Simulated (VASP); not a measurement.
# Electron bands of Bi

Bismuth (Bi) (space group R3̄m, No. 166), a = 4.524 Å and c = 11.771 Å. The bands below were calculated in VASP with the PBE functional (6 × 6 × 6 k-points). Zero is the Fermi level.

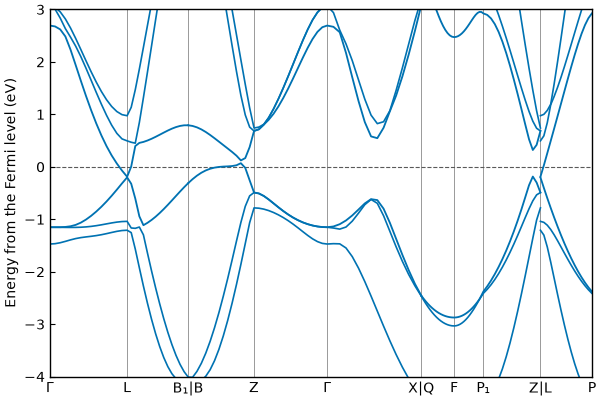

There is no gap: two bands pass through the Fermi level on the path. The lowest of them runs from −2.87 eV at F to 0.07 eV between Z and B (about 20 % of the way from Z). Another, higher up, runs from −0.19 eV at L to 3.34 eV between Q and F (about 13 % of the way from Q). Spin–orbit coupling is left out; with Bi in the crystal it would split and shift some of these bands, gaps included.

The run (VASP, SCF and bands, PBE+D3(BJ), Bi, 2 atoms, k-mesh 6×6×6, cutoff 400 eV) took 45 s on 2 MPI ranks of Intel Xeon Platinum 8259CL at 2.50GHz (Skylake/Cascade Lake), shared host.
